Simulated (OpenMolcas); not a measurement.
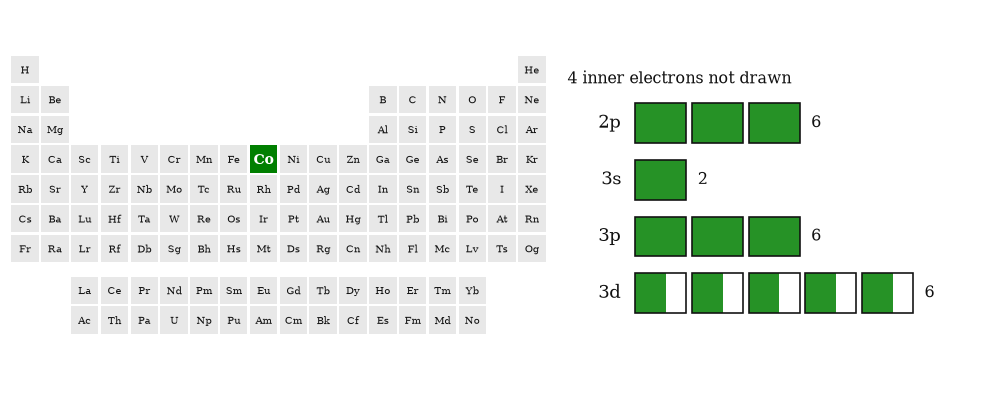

Left, the place of cobalt in the periodic table; right, the outer shells of the leading configuration of the lowest level: a box for each of the 2l + 1 orbitals, shaded by the share of the shell that is filled, with the electron count at the right.

## Run report: Co³⁺, multiconfigurational calculation (part 1 of 2)

System: Co³⁺, among 6 point charges of −1.5 e at 1.89 Å, tetragonal octahedron (D4h), axial distortion 1.04, whose field is part of the energies.
Method: state-averaged CASSCF, active space 6 electrons in the shell 3d, basis ANO-RCC-VDZP, DKH2 scalar Hamiltonian, spin-orbit coupling by RASSI with atomic mean-field integrals (OpenMolcas).

Input:
```
&GATEWAY
Coord
1

Co 0.0 0.0 0.0
Basis=ANO-RCC-VDZP
Group=XYZ
NoMove
AngMom=0.0 0.0 0.0
AMFI
XField
3 Angstrom 0
1.890000 0.000000 0.000000 -1.500000
0.000000 1.890000 0.000000 -1.500000
0.000000 0.000000 1.965600 -1.500000
&SEWARD
&RASSCF
FileOrb=start.orb
Symmetry=1
Spin=5
nActEl=6 0 0
Inactive=3 6
Ras2=5 0
CIRoot=5 5 1
SDav=5
CIMx=300
Iter=120 100
PrWF=0.3
OrbListing=Nothing
MaxOrb=0
>>> COPY $Project.JobIph JOB001
&RASSCF
FileOrb=start.orb
Symmetry=1
Spin=3
nActEl=6 0 0
Inactive=3 6
Ras2=5 0
CIRoot=45 45 1
SDav=45
CIMx=300
Iter=120 100
PrWF=0.3
OrbListing=Nothing
MaxOrb=0
>>> COPY $Project.JobIph JOB002
&RASSCF
FileOrb=start.orb
Symmetry=1
Spin=1
nActEl=6 0 0
Inactive=3 6
Ras2=5 0
CIRoot=50 50 1
SDav=50
CIMx=300
Iter=120 100
PrWF=0.3
OrbListing=Nothing
MaxOrb=0
>>> COPY $Project.JobIph JOB003
&RASSI
NrOfJobIphs=3 5 45 50
1 2 3 4 5
1 2 3 4 5 6 7 8 9 10 11 12 13 14 15 16 17 18 19 20 21 22 23 24 25 26 27
28 29 30 31 32 33 34 35 36 37 38 39 40 41 42 43 44 45
1 2 3 4 5 6 7 8 9 10 11 12 13 14 15 16 17 18 19 20 21 22 23 24 25 26 27
28 29 30 31 32 33 34 35 36 37 38 39 40 41 42 43 44 45 46 47 48 49 50
IphNames
JOB001
JOB002
JOB003
EJob
SpinOrbit
DIPRint=1.0
SOCoupling=1000.0
Subsets=2
Property=9
'ANGMOM' 1 'ANGMOM' 2 'ANGMOM' 3 'MLTPL  1' 1 'MLTPL  1' 2 'MLTPL  1' 3
'AMFI' 1 'AMFI' 2 'AMFI' 3
SOProperty=3
'ANGMOM' 1 'ANGMOM' 2 'ANGMOM' 3
```

The file start.orb holds starting orbitals from an earlier step. A driver script formed the levels outside the program, from RASSI's spin-orbit matrix and the active-space energies, averaged over the components of each term or state.

Run as:
```bash
OMP_NUM_THREADS=1 MOLCAS_MEM=1689 MOLCAS_PROJECT=a pymolcas a.inp > a.log  # once for each step of the input, in one work folder
```

Output (extracts):
```
--- SEWARD ---
Basis set label: CO.ANO-RCC...5S4P2D1F.

      Electronic valence basis set:
      ------------------
      Associated Effective Charge  27.000000 au
      Associated Actual Charge     27.000000 au
      Nuclear Model: Point charge

      Shell  nPrim  nBasis  Cartesian Spherical Contaminant
         s      21       5        X
         p      15       4        X
         d      10       2                 X
         f       6       1                 X
                  Relativistic Douglas-Kroll-Hess integrals:
                    - DKH order of Hamiltonian: 2
                    - DKH order of Properties : 0
                  Atomic mean-field integrals
--- RASSCF ---
Wave function specifications:
      -----------------------------

      Number of closed shell electrons          18
      Number of electrons in active shells       6
      Max number of holes in RAS1 space          0
      Max nr of electrons in RAS3 space          0
      Number of inactive orbitals                9
      Number of active orbitals                  5
      Number of secondary orbitals              20
      Spin quantum number                      2.0
      State symmetry                             1
Orbital specifications:
      -----------------------

      Symmetry species                           1   2
                                                ag  au
      Frozen orbitals                            0   0
      Inactive orbitals                          3   6
      Active orbitals                            5   0
      RAS1 orbitals                              0   0
      RAS2 orbitals                              5   0
      RAS3 orbitals                              0   0
      Secondary orbitals                         7  13
      Deleted orbitals                           0   0
      Number of basis functions                 15  19
      Number of CSFs                             5
      Number of root(s) required                 5
      Iter CI   SX   CI       RASSCF       Energy    max ROT     max BLB   max BLB  Level Ln srch  Step   QN
          iter iter root      energy       change     param      element    value   shift minimum  type update
 Nr of preliminary CI iterations:   1
      Total energies have been shifted. Add                -1000.00 au
        1   1    7    0  -396.97898531    0.00E+00  -1.75E-01*   8  15 1  5.05E-01*  0.04   0.00    SX    NO
        2   1    7    0  -397.25618554   -2.77E-01*  5.71E-02    6  12 2  3.48E-01*  0.50   0.00    SX    NO
        3   1    6    0  -397.30223349   -4.60E-02* -2.72E-02    5  11 2 -9.99E-02*  0.29   0.00    SX    NO
        4   1    6    0  -397.30817208   -5.94E-03*  1.31E-02    6  12 2  5.70E-02*  0.38   0.00    SX    NO
        5   1    5    0  -397.30974736   -1.58E-03* -4.12E-03    5  11 2 -2.60E-02*  0.34   0.68    QN   YES
        6   1    5    0  -397.31019513   -4.48E-04*  9.56E-05    8  15 1  2.76E-04*  0.35   1.01    QN   YES
        7   1    4    0  -397.31019520   -6.77E-08*  2.64E-05    8  15 1  4.94E-05   0.35   1.22    QN   YES
        8   1    3    0  -397.31019520   -4.12E-09  -3.01E-06    2  11 2 -5.83E-06   0.35   1.07    QN   YES
      Convergence after  8 iterations
        9   1    3    0  -397.31019520   -4.93E-11  -3.01E-06    4   7 2  6.74E-07   0.35   1.07    QN   YES
      Natural orbitals and occupation numbers for root  1
      sym 1:   1.000000   1.000000   1.000000   2.000000   1.000000
      Natural orbitals and occupation numbers for root  2
      sym 1:   1.000000   2.000000   1.000000   1.000000   1.000000
      Natural orbitals and occupation numbers for root  3
      sym 1:   2.000000   1.000000   1.000000   1.000000   1.000000
::    RASSCF root number  1 Total energy:  -1397.31760268
::    RASSCF root number  2 Total energy:  -1397.31760268
::    RASSCF root number  3 Total energy:  -1397.31451849
::    RASSCF root number  4 Total energy:  -1397.30349602
::    RASSCF root number  5 Total energy:  -1397.29775614
--- RASSCF ---
Wave function specifications:
      -----------------------------

      Number of closed shell electrons          18
      Number of electrons in active shells       6
      Max number of holes in RAS1 space          0
      Max nr of electrons in RAS3 space          0
      Number of inactive orbitals                9
      Number of active orbitals                  5
      Number of secondary orbitals              20
      Spin quantum number                      1.0
      State symmetry                             1
Orbital specifications:
      -----------------------

      Symmetry species                           1   2
                                                ag  au
      Frozen orbitals                            0   0
      Inactive orbitals                          3   6
      Active orbitals                            5   0
      RAS1 orbitals                              0   0
      RAS2 orbitals                              5   0
      RAS3 orbitals                              0   0
      Secondary orbitals                         7  13
      Deleted orbitals                           0   0
      Number of basis functions                 15  19
      Number of CSFs                            45
      Number of root(s) required                45
      Iter CI   SX   CI       RASSCF       Energy    max ROT     max BLB   max BLB  Level Ln srch  Step   QN
          iter iter root      energy       change     param      element    value   shift minimum  type update
 Nr of preliminary CI iterations:   1
      Total energies have been shifted. Add                -1000.00 au
        1   1    5    0  -397.13108127    0.00E+00   8.64E-03    8  15 1 -2.18E-02*  0.35   0.00    SX    NO
        2   1    5    0  -397.13177119   -6.90E-04* -2.33E-03    5  11 2 -1.78E-02*  0.33   0.00    SX    NO
        3   1    5    0  -397.13186592   -9.47E-05* -1.61E-03    4  12 2  5.08E-03*  0.34   0.00    SX    NO
        4   1    5    0  -397.13188628   -2.04E-05* -7.03E-04    6  10 2 -3.36E-03*  0.33   0.00    SX    NO
        5   1    4    0  -397.13189114   -4.86E-06*  2.50E-04    4  12 2  1.50E-03*  0.34   0.67    QN   YES
        6   1    4    0  -397.13189276   -1.62E-06* -4.46E-06    6  10 2 -2.28E-05   0.33   1.00    QN   YES
        7   1    3    0  -397.13189276   -6.03E-10  -1.16E-06    5  11 2 -6.12E-06   0.33   1.29    QN   YES
      Convergence after  7 iterations
        8   1    3    0  -397.13189276   -3.48E-11  -1.16E-06    6   9 1 -2.11E-07   0.33   1.29    QN   YES
      Natural orbitals and occupation numbers for root  1
      sym 1:   1.725805   0.986230   1.731334   1.203667   0.352965
      Natural orbitals and occupation numbers for root  2
      sym 1:   1.725805   0.352965   0.986230   1.731334   1.203667
      Natural orbitals and occupation numbers for root  3
      sym 1:   1.169600   0.324575   1.737486   1.737486   1.030854
::    RASSCF root number  1 Total energy:  -1397.20582322
::    RASSCF root number  2 Total energy:  -1397.20582322
::    RASSCF root number  3 Total energy:  -1397.20456807
::    RASSCF root number  4 Total energy:  -1397.20018321
::    RASSCF root number  5 Total energy:  -1397.19999087
::    RASSCF root number  6 Total energy:  -1397.19999087
::    RASSCF root number  7 Total energy:  -1397.19452060
::    RASSCF root number  8 Total energy:  -1397.19405060
::    RASSCF root number  9 Total energy:  -1397.19405060
::    RASSCF root number 10 Total energy:  -1397.18991119
::    RASSCF root number 11 Total energy:  -1397.18971468
::    RASSCF root number 12 Total energy:  -1397.18248471
::    RASSCF root number 13 Total energy:  -1397.18248471
::    RASSCF root number 14 Total energy:  -1397.18235556
::    RASSCF root number 15 Total energy:  -1397.17771364
::    RASSCF root number 16 Total energy:  -1397.17671593
::    RASSCF root number 17 Total energy:  -1397.17671593
::    RASSCF root number 18 Total energy:  -1397.17225223
::    RASSCF root number 19 Total energy:  -1397.17221078
::    RASSCF root number 20 Total energy:  -1397.17221078
::    RASSCF root number 21 Total energy:  -1397.17095935
::    RASSCF root number 22 Total energy:  -1397.16834886
::    RASSCF root number 23 Total energy:  -1397.16829402
::    RASSCF root number 24 Total energy:  -1397.16829402
::    RASSCF root number 25 Total energy:  -1397.16240925
::    RASSCF root number 26 Total energy:  -1397.16103237
::    RASSCF root number 27 Total energy:  -1397.15535070
::    RASSCF root number 28 Total energy:  -1397.15465297
::    RASSCF root number 29 Total energy:  -1397.15392835
::    RASSCF root number 30 Total energy:  -1397.15392835
--- RASSCF ---
Wave function specifications:
      -----------------------------

      Number of closed shell electrons          18
      Number of electrons in active shells       6
      Max number of holes in RAS1 space          0
      Max nr of electrons in RAS3 space          0
      Number of inactive orbitals                9
      Number of active orbitals                  5
      Number of secondary orbitals              20
      Spin quantum number                      0.0
      State symmetry                             1
Orbital specifications:
      -----------------------

      Symmetry species                           1   2
                                                ag  au
      Frozen orbitals                            0   0
      Inactive orbitals                          3   6
      Active orbitals                            5   0
      RAS1 orbitals                              0   0
      RAS2 orbitals                              5   0
      RAS3 orbitals                              0   0
      Secondary orbitals                         7  13
      Deleted orbitals                           0   0
      Number of basis functions                 15  19
      Number of CSFs                            50
      Number of root(s) required                50
      Iter CI   SX   CI       RASSCF       Energy    max ROT     max BLB   max BLB  Level Ln srch  Step   QN
          iter iter root      energy       change     param      element    value   shift minimum  type update
 Nr of preliminary CI iterations:   1
      Total energies have been shifted. Add                -1000.00 au
        1   1    5    0  -397.04314663    0.00E+00   3.38E-03    5  13 1 -8.51E-03*  0.33   0.00    SX    NO
        2   1    5    0  -397.04331688   -1.70E-04*  9.30E-04    4  12 2 -9.01E-03*  0.32   0.00    SX    NO
        3   1    4    0  -397.04334133   -2.44E-05* -6.35E-04    4  12 2  2.70E-03*  0.33   0.00    SX    NO
        4   1    5    0  -397.04334680   -5.47E-06* -2.89E-04    4  12 2 -1.77E-03*  0.32   0.00    SX    NO
        5   1    4    0  -397.04334817   -1.37E-06* -1.02E-04    4  12 2  8.16E-04*  0.32   0.66    QN   YES
        6   1    3    0  -397.04334864   -4.76E-07*  1.77E-06    5  11 2 -1.13E-05   0.32   1.00    QN   YES
        7   1    3    0  -397.04334864   -1.36E-10   9.25E-07    5  11 2 -2.83E-06   0.32   1.31    QN   YES
      Convergence after  7 iterations
        8   1    3    0  -397.04334864   -1.02E-11   9.25E-07    5   9 1 -1.55E-07   0.32   1.31    QN   YES
      Natural orbitals and occupation numbers for root  1
      sym 1:   0.177813   0.196533   1.872953   1.876350   1.876350
      Natural orbitals and occupation numbers for root  2
      sym 1:   1.039511   0.969909   1.893187   0.198198   1.899195
      Natural orbitals and occupation numbers for root  3
      sym 1:   0.969909   0.198198   1.893187   1.899195   1.039511
::    RASSCF root number  1 Total energy:  -1397.15814707
::    RASSCF root number  2 Total energy:  -1397.15043106
::    RASSCF root number  3 Total energy:  -1397.15043106
::    RASSCF root number  4 Total energy:  -1397.14970286
::    RASSCF root number  5 Total energy:  -1397.14257466
::    RASSCF root number  6 Total energy:  -1397.14257466
::    RASSCF root number  7 Total energy:  -1397.14165346
::    RASSCF root number  8 Total energy:  -1397.13630004
::    RASSCF root number  9 Total energy:  -1397.13248863
::    RASSCF root number 10 Total energy:  -1397.13231640
::    RASSCF root number 11 Total energy:  -1397.13112702
::    RASSCF root number 12 Total energy:  -1397.13099295
::    RASSCF root number 13 Total energy:  -1397.12914597
::    RASSCF root number 14 Total energy:  -1397.12914597
::    RASSCF root number 15 Total energy:  -1397.12704209
::    RASSCF root number 16 Total energy:  -1397.12704209
::    RASSCF root number 17 Total energy:  -1397.12599072
::    RASSCF root number 18 Total energy:  -1397.12152929
::    RASSCF root number 19 Total energy:  -1397.12133244
::    RASSCF root number 20 Total energy:  -1397.11507819
::    RASSCF root number 21 Total energy:  -1397.11485454
::    RASSCF root number 22 Total energy:  -1397.11485454
::    RASSCF root number 23 Total energy:  -1397.09275116
::    RASSCF root number 24 Total energy:  -1397.08896329
::    RASSCF root number 25 Total energy:  -1397.08554432
::    RASSCF root number 26 Total energy:  -1397.08554432
::    RASSCF root number 27 Total energy:  -1397.07365281
::    RASSCF root number 28 Total energy:  -1397.07122201
::    RASSCF root number 29 Total energy:  -1397.04695594
::    RASSCF root number 30 Total energy:  -1397.04632307
```

(Continued in part 2.) Outcome of the run: converged.

Timing: the OpenMolcas run behind this needed 23 s of wall time on one thread of Arm Neoverse V1. The host was shared with other jobs.
